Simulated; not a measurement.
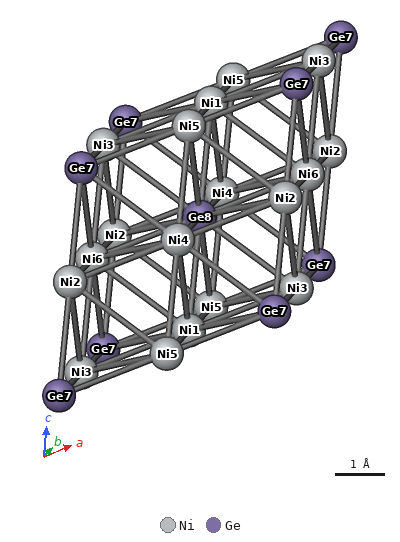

Figure 1. The starting structure (ball-and-stick view of the cell of the calculation, seen slightly off an axis; atoms are numbered from 1 in the order of the input). An atom can appear more than once, as a periodic image. Near neighbours in the periodic cell (some may lie outside the picture): Ni has 4 Ge at 2.49 Å and 8 Ni at 2.49 Å; Ge has 12 Ni at 2.49 Å.

## Run report: Ni$_{3}$Ge, geometry relaxation (part 1 of 2)

System: Ni$_{3}$Ge (8 atoms in the cell).
Method: DFT PBEsol, scalar-relativistic, plane waves, PAW, spin-polarised.

The structure derives from a Materials Project entry. It belongs to a series of runs on one base structure; here: 0 of 6 Ni sites taken by Cd, cell and atoms relaxed. Figures and captions count atoms from 1; the log counts them from 0 in places.

## Input file
```yaml
crystal:
  lattice:
    - [-3.5249142929, 3.5249142929, 0.0]
    - [0.0, 3.5249142929, -3.5249142929]
    - [-3.5249142929, 0.0, -3.5249142929]
  atoms:
    - { symbol: Ni, position: [0.5, 0.5, 0.0], spin: 2.0 }
    - { symbol: Ni, position: [0.0, 0.0, 0.5], spin: 2.0 }
    - { symbol: Ni, position: [0.0, 0.5, 0.0], spin: 2.0 }
    - { symbol: Ni, position: [0.5, 0.0, 0.5], spin: 2.0 }
    - { symbol: Ni, position: [0.5, 0.0, 0.0], spin: 2.0 }
    - { symbol: Ni, position: [0.0, 0.5, 0.5], spin: 2.0 }
    - { symbol: Ge, position: [0.0, 0.0, 0.0] }
    - { symbol: Ge, position: [0.5, 0.5, 0.5] }
basis:
  ecutwfc: 420
kpoints:
  mp_grid: { grid: [8, 8, 8] }
hamiltonian:
  xc: pbesol
scf:
  occupations: { method: gaussian, width: 0.1 }
output:
  forces: true
  stress: true
  eigenvalues: true
  populations: true
magnetization:
  spin_polarized: true
relax:
  adjacent_minimum: "off"
  f_tol: 0.015
  max_steps: 60
  cell: { stress_tol: 0.15 }
```

Run on 1 thread of Arm Neoverse V1, 24 GiB of memory available, shared host.

Command:
```bash
dft run input.yaml --threads 1 --pin off --max-ram 2560MiB --backend cpu --events-out ev --progress --plain --runs-dir out
```

## Log
```
Engine: dft, aarch64-unknown-linux-gnu
Pseudopotentials: kind: paw
Pseudopotential: Ni, paw, valence charge 18, recommended cutoff 420 eV (normal), Ni.paw
Pseudopotential: Ge, paw, valence charge 14, recommended cutoff 420 eV (normal), Ge.paw
Functional definition: PBEsol
  exchange = pbesol_x
  correlation = pbesol_c
Crystal: 8 atoms, lattice volume = 87.594 Å³
Basis set: ecut = 420 eV, 1687 PW (Γ), exchange–correlation on 72×72×72 points (8 copies of the dense FFT grid, shifted against one another)
Bands: 89, of which v1, the nominal top of the filled ones, is band 68 counted from 1 (67 counted from 0)
Symmetry: 96 space group operations
Space group: Pm-3m (ITA 221), of the structure as read, at distance tolerance 4.4e-5 Å
Magnetic group: BNS 221.92 (UNI 1594), of the structure as read, at distance tolerance 4.4e-5 Å
k-points: 29 of 512
Non-local potential: Ni, projectors of the file, l = 0: 3, l = 1: 2, l = 2: 3, l = 3: 1
Non-local potential: Ge, projectors of the file, l = 0: 2, l = 1: 2, l = 2: 3, l = 3: 1
PAW form: soft (Blöchl's): semilocal exchange-correlation on the pseudo side does not see the compensation charge
PAW frozen core: Ni, regenerated for the run's functional, and the local potential with it (the file was generated under x = pbe(κ = 0.804, μ = 0.2195149727645171), c = pbe(β = 0.06672455060314922))
PAW frozen core: Ge, regenerated for the run's functional, and the local potential with it (the file was generated under x = pbe(κ = 0.804, μ = 0.2195149727645171), c = pbe(β = 0.06672455060314922))
PAW one-centre angular grid: Ni, 590 points (default); XC on 64 Gauss nodes
PAW one-centre angular grid: Ge, 590 points (default); XC on 64 Gauss nodes
Initial density: superposition of atomic densities (chi_scale 0.1, normalization cell)
Starting moments: Σ|m| = 12 μB on 6 of 8 sites
Initial wavefunctions: pseudopotential atomic-orbital guess
Functional: x = pbesol(κ = 0.804, μ = 0.12345679012345678), c = pbesol(β = 0.046)
SCF iter   1: F=—  HF=-43327.847810 eV  |F-HF|=—  |Δ(HF+E_count)|=         —  Δρ=1.18e-1 (↑1.18e-1 ↓4.87e-2)  dr2=4.80e0  dr2_m=4.66e0  M=6.749 μB ∫|m|=7.655 μB  β_m=0.30  ethr=3.10e-3  ⟨swp⟩=5.1  Hψ=16606  notcnv=0  defer=72
Mixer restart at iter 1: flushing history
preconditioner: auto → Kerker (q_TF=auto, 2.936 Å⁻¹)  [metal: Δε(μ)=0.004 eV  Ē_g=15.174 eV  σ=0.100 eV  W_gap=0.02  n_scr=26 (ndim 8)  ℏωp=37.2 eV  f_vac=0.000  D(μ)=8.29/eV (n_scr^D=112)]
spin=Collinear: Kerker preconditioning applied to the charge; magnetization (m = ρ↑ − ρ↓) channel mixes plain (no charge-response kernel on spin).
SCF iter   2: F=—  HF=-43328.025769 eV  |F-HF|=—  |Δ(HF+E_count)|=   1.78e-1  Δρ=8.93e-2 (↑7.03e-2 ↓8.93e-2)  dr2=7.24e-1  dr2_m=4.92e0  M=5.550 μB ∫|m|=6.604 μB  β_m=0.58  ethr=3.10e-3  ⟨swp⟩=2.2  Hψ=7695  notcnv=0  defer=661
SCF iter   3: F=—  HF=-43334.228690 eV  |F-HF|=—  |Δ(HF+E_count)|=    6.20e0  Δρ=8.54e-2 (↑4.74e-2 ↓8.54e-2)  dr2=1.46e0  dr2_m=3.44e0  M=4.271 μB ∫|m|=5.347 μB  β_m=0.20  ethr=5.33e-4  ⟨swp⟩=2.3  Hψ=7648  notcnv=0  defer=661
SCF iter   4: F=—  HF=-43336.922533 eV  |F-HF|=—  |Δ(HF+E_count)|=    2.69e0  Δρ=5.53e-2 (↑4.50e-2 ↓5.53e-2)  dr2=4.81e-1  dr2_m=1.97e0  M=3.525 μB ∫|m|=4.540 μB  β_m=0.36  ethr=5.33e-4  ⟨swp⟩=2.2  Hψ=7870  notcnv=0  defer=690
SCF iter   5: F=—  HF=-43339.196412 eV  |F-HF|=—  |Δ(HF+E_count)|=    2.27e0  Δρ=3.85e-2 (↑3.85e-2 ↓1.90e-2)  dr2=2.23e-1  dr2_m=6.26e-1  M=1.552 μB ∫|m|=2.352 μB  β_m=0.80  ethr=3.54e-4  ⟨swp⟩=2.7  Hψ=8609  notcnv=0  defer=690
SCF iter   6: F=—  HF=-43339.311718 eV  |F-HF|=—  |Δ(HF+E_count)|=         —  Δρ=4.28e-2 (↑1.34e-2 ↓4.28e-2)  dr2=1.51e0  dr2_m=2.52e-1  M=0.084 μB ∫|m|=0.224 μB  β_m=0.80  ethr=1.64e-4  ⟨swp⟩=2.5  Hψ=9434  notcnv=0  defer=704
Mixer restart at iter 6: flushing history
SCF iter   7: F=—  HF=-43340.059899 eV  |F-HF|=—  |Δ(HF+E_count)|=   7.48e-1  Δρ=2.40e-2 (↑2.40e-2 ↓2.14e-2)  dr2=7.49e-1  dr2_m=5.29e-3  M=0.051 μB ∫|m|=0.119 μB  β_m=0.66  ethr=1.64e-4  ⟨swp⟩=3.0  Hψ=10877  notcnv=0  defer=719
SCF iter   8: F=—  HF=-43339.655324 eV  |F-HF|=—  |Δ(HF+E_count)|=   4.05e-1  Δρ=1.64e-2 (↑1.36e-2 ↓1.64e-2)  dr2=5.48e-1  dr2_m=4.14e-3  M=0.049 μB ∫|m|=0.102 μB  β_m=0.59  ethr=1.64e-4  ⟨swp⟩=2.9  Hψ=10475  notcnv=0  defer=714
SCF iter   9: F=—  HF=-43339.605756 eV  |F-HF|=—  |Δ(HF+E_count)|=   4.96e-2  Δρ=6.53e-3 (↑6.36e-3 ↓6.53e-3)  dr2=1.12e-1  dr2_m=4.62e-4  M=0.032 μB ∫|m|=0.062 μB  β_m=0.65  ethr=1.64e-4  ⟨swp⟩=2.0  Hψ=7085  notcnv=0  defer=714
SCF iter  10: F=—  HF=-43339.586334 eV  |F-HF|=—  |Δ(HF+E_count)|=   1.94e-2  Δρ=1.02e-3 (↑1.02e-3 ↓7.17e-4)  dr2=3.65e-3  dr2_m=1.28e-4  M=0.015 μB ∫|m|=0.030 μB  β_m=0.64  ethr=8.22e-5  ⟨swp⟩=2.2  Hψ=7484  notcnv=0  defer=710
SCF iter  11: F=—  HF=-43339.585543 eV  |F-HF|=—  |Δ(HF+E_count)|=   7.92e-4  Δρ=5.15e-4 (↑2.51e-4 ↓5.15e-4)  dr2=2.82e-4  dr2_m=3.79e-5  M=0.009 μB ∫|m|=0.017 μB  β_m=0.70  ethr=2.69e-6  ⟨swp⟩=2.0  Hψ=7357  notcnv=0  defer=711
SCF iter  12: F=—  HF=-43339.585427 eV  |F-HF|=—  |Δ(HF+E_count)|=   1.16e-4  Δρ=2.73e-4 (↑2.73e-4 ↓1.05e-4)  dr2=9.17e-5  dr2_m=1.15e-5  M=0.004 μB ∫|m|=0.007 μB  β_m=0.85  ethr=2.07e-7  ⟨swp⟩=2.0  Hψ=7817  notcnv=0  defer=711
SCF iter  13: F=—  HF=-43339.585420 eV  |F-HF|=—  |Δ(HF+E_count)|=   6.35e-6  Δρ=6.19e-5 (↑6.19e-5 ↓4.02e-5)  dr2=1.86e-6  dr2_m=1.81e-6  M=0.001 μB ∫|m|=0.002 μB  β_m=0.92  ethr=6.74e-8  ⟨swp⟩=2.2  Hψ=6871  notcnv=0  defer=711
SCF iter  14: F=—  HF=-43339.585420 eV  |F-HF|=—  |Δ(HF+E_count)|=   2.61e-7  Δρ=1.39e-5 (↑2.79e-6 ↓1.39e-5)  dr2=1.30e-7  dr2_m=4.20e-8  M=0.000 μB ∫|m|=0.000 μB  β_m=0.96  ethr=1.37e-9  ⟨swp⟩=2.0  Hψ=7302  notcnv=0  defer=711
SCF iter  15: F=—  HF=-43339.585420 eV  |F-HF|=—  |Δ(HF+E_count)|=   2.97e-8  Δρ=4.63e-6 (↑4.63e-6 ↓8.12e-7)  dr2=1.61e-8  dr2_m=3.98e-9  M=0.000 μB ∫|m|=0.000 μB  β_m=0.98  ethr=9.58e-11  ⟨swp⟩=2.0  Hψ=7664  notcnv=0  defer=711
SCF iter  16: F=—  HF=-43339.585420 eV  |F-HF|=—  |Δ(HF+E_count)|=  8.00e-10  Δρ=1.87e-6 (↑1.87e-6 ↓1.20e-6)  dr2=5.55e-9  dr2_m=9.88e-11  M=0.000 μB ∫|m|=0.000 μB  β_m=0.85  ethr=1.18e-11  ⟨swp⟩=1.6  Hψ=5798  notcnv=0  defer=711
SCF iter  17: F=-43339.585420 eV  HF=-43339.585420 eV  |F-HF|=7.28e-12  |Δ(HF+E_count)|=   1.01e-9  Δρ=3.91e-8 (↑3.91e-8 ↓3.62e-8)  dr2=2.30e-12  dr2_m=1.10e-13  M=-0.000 μB ∫|m|=0.000 μB  ethr=4.08e-12  ⟨swp⟩=7.8  Hψ=23116  notcnv=0
WARN: the starting moments were not kept: the SCF closed with an absolute magnetisation of 1.8e-6 μB, where they sum to 12 μB in size (6 sites). That is at most 0.1 of that sum. Measured as dr2_m measures the in/out step, that magnetisation stands 1.0e-12 eV from none, at or under the dr2_threshold of 1.0e-7 eV: it is no larger than a step whose dr2_m would equal this threshold. The system may hold no moment; this SCF shows only that its start led to no more than that. To try another start: raise the starting moments (crystal.atoms[].spin, magnetization.per_species, magnetization.initial_magnetization, or on a non-collinear deck that types none of these the spinor_matrix: blocks that start its atoms; where the total moment is fixed, keep their sum and leave initial_magnetization as it is; typed ones take the place of any that the run laid by itself, positive ones on a crystal's lanthanoids without a Hubbard term where scf.initial_density.shell_occupations: [] is typed) or, if the notice of its spin-set hold's release reads "site moments contracting" or "site moments show no strong build", lengthen the hold (scf.mixing.spin_hold: { on: { confirm: 4 } }). Each may lead to a state that holds a moment. A second SCF, from the converged charge density, with the starting moments and any scf.initial_density.shell_occupations laid on it anew, would have followed, and was not run: the deck does not ask for one (magnetization.retry_lost_moments is false, the default). To let it run, set magnetization.retry_lost_moments: true and run the deck again, where that key's refused combinations let it; where memory then withholds it, that run's warning says so.
SCF 1 converged in 17 iterations: F = -43339.585420 eV  dr2 = 2.30e-12
  greatest PAW one-centre occupation: 1.001 electrons in one spin orbital (limit 2), on the Ni atom at site 5 (counted from 0), in its partial waves of l = 1
relax step   1: F+E_penalty+E_count = -43339.58541991 eV  Δ(F+E_penalty+E_count) = +0.000e0 eV  max|allowed force component| = 4.918e-29 eV/Å  Δτ_max = 0.0000 Å  P = +0.014 GPa  Ω = 87.594 Å³  (17 SCF iters, dr2 threshold 1.00e-7 eV, accepted)
Initial density: handed on by an earlier stage of this run
Starting moments: Σ|m| = 12 μB on 6 of 8 sites; this step starts from the density that it was given
Initial wavefunctions: pseudopotential atomic-orbital guess (no wavefunctions were taken with the density)
iter 1 solved again at ethr=1.86e-8 eV; its pass at ethr=3.10e-3 eV (dr2=2.53e-5 eV) is discarded
SCF iter   1: F=—  HF=-43339.585422 eV  |F-HF|=—  |Δ(HF+E_count)|=         —  Δρ=2.32e-7 (↑2.32e-7 ↓1.96e-7)  dr2=8.23e-11  dr2_m=3.79e-13  M=-0.000 μB ∫|m|=0.000 μB  β_m=0.65  ethr=1.86e-8  ⟨swp⟩=3.7  Hψ=32580  notcnv=0
eigensolver tolerance schedule: the retry pair's looser diagonalisation over-reported the residual by 307398.38 of it (diagonalisation noise at an unbounded share of the residual, at the tolerance the schedule requests for it); recorded, not acted on — ethr = c·dr2/N_el stays at c = 1.0e-1
preconditioner: auto → Kerker (q_TF=auto, 2.347 Å⁻¹)  [metal: Δε(μ)=0.021 eV  Ē_g=15.822 eV  σ=0.100 eV  W_gap=0.12  n_scr=14 (ndim 8)  ℏωp=37.2 eV  f_vac=0.000  D(μ)=4.28/eV (n_scr^D=50)]
spin=Collinear: Kerker preconditioning applied to the charge; magnetization (m = ρ↑ − ρ↓) channel mixes plain (no charge-response kernel on spin).
SCF iter   2: F=—  HF=-43339.585420 eV  |F-HF|=—  |Δ(HF+E_count)|=   2.11e-6  Δρ=4.19e-7 (↑3.88e-7 ↓4.19e-7)  dr2=3.09e-10  dr2_m=2.20e-13  M=-0.000 μB ∫|m|=0.000 μB  β_m=0.30  ethr=1.00e-12  ⟨swp⟩=3.1  Hψ=12153  notcnv=0
SCF iter   3: F=-43339.585420 eV  HF=-43339.585420 eV  |F-HF|=6.55e-11  |Δ(HF+E_count)|=  9.46e-11  Δρ=1.79e-7 (↑1.64e-7 ↓1.79e-7)  dr2=6.38e-11  dr2_m=6.25e-14  M=-0.000 μB ∫|m|=0.000 μB  ethr=1.00e-12  ⟨swp⟩=4.3  Hψ=17411  notcnv=0
the starting moments were not kept: the SCF closed with an absolute magnetisation of 1.3e-6 μB, where they sum to 12 μB in size (6 sites). That is at most 0.1 of that sum. Measured as dr2_m measures the in/out step, that magnetisation stands 6.1e-13 eV from none, at or under the dr2_threshold of 7.2e-10 eV: it is no larger than a step whose dr2_m would equal this threshold.
SCF 2 converged in 3 iterations: F = -43339.585420 eV  dr2 = 6.38e-11
relax step   2: F+E_penalty+E_count = -43339.58541991 eV  Δ(F+E_penalty+E_count) = +6.548e-11 eV  max|allowed force component| = 5.205e-29 eV/Å  Δτ_max = 0.0000 Å  P = +0.014 GPa  Ω = 87.594 Å³  stress off target by 1.44e-2 GPa  SCF on the basis re-selected at this cell (its energy is not comparable with the rows above)  (3 SCF iters)
```

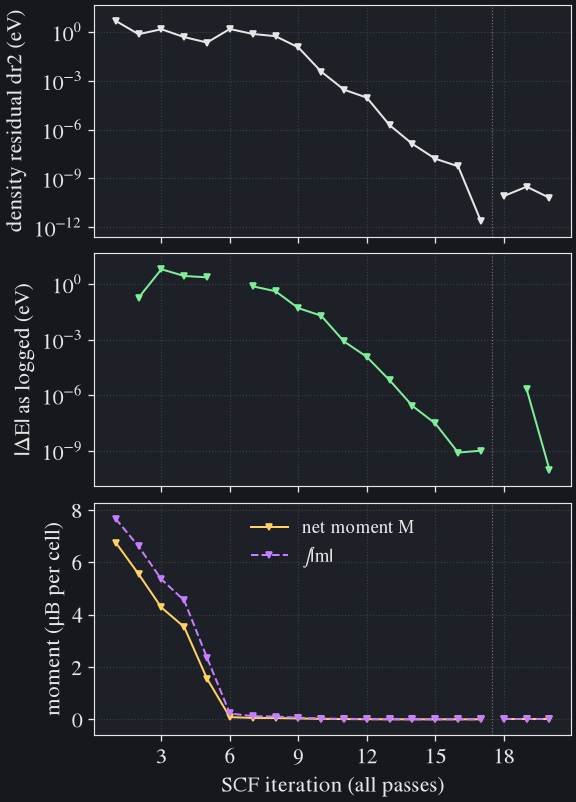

Figure 2. Convergence of the self-consistent field: density residual dr2, size of the energy change and magnetic moment against the SCF iteration. The dotted lines part the SCF passes of the relaxation: geometry steps, rejected trials and re-solves on a re-selected basis. The passes take 17 and 3 iterations. The net moment goes from 6.7 to 0.0 μB per cell, and ∫|m| falls to zero.

```
basis re-selected at this cell: Δ(F+E_penalty+E_count) = +6.548e-11 eV, ΔP = -0.000 GPa vs the last step (what re-selecting the basis moved, of the pressure what is left beyond the Pulay correction that the steps carried, after the strain that the cell walked since its last selection, with what the two solves' SCF thresholds leave and, on support functions, any second-order correction that the steps lacked; it is no measure of the basis error at this ecutwfc). This SCF's stress stands 1.44e-2 GPa from its target on what of the cell is left free (relax.cell.stress_tol is 1.50e-1 GPa) and its largest allowed force component is 5.20e-29 eV/Å (relax.f_tol is 1.50e-2 eV/Å): within both
SCF converged after 3 iterations
Magnetization: -0.0000 μB (68.0000 up, 68.0000 down)
Absolute magnetization: 0.0000 μB (∫|ρ↑−ρ↓|, with the PAW one-centre terms)
Spin contamination: 0.0000 ħ² per cell (⟨S²⟩ above its minimum at these occupations)
```

Timing: the PBEsol cell relaxation behind this (8 atoms in its input) needed 1.9 min (wall time) on one thread of Arm Neoverse V1. The machine was shared, so the time is rough. The program was a development build.
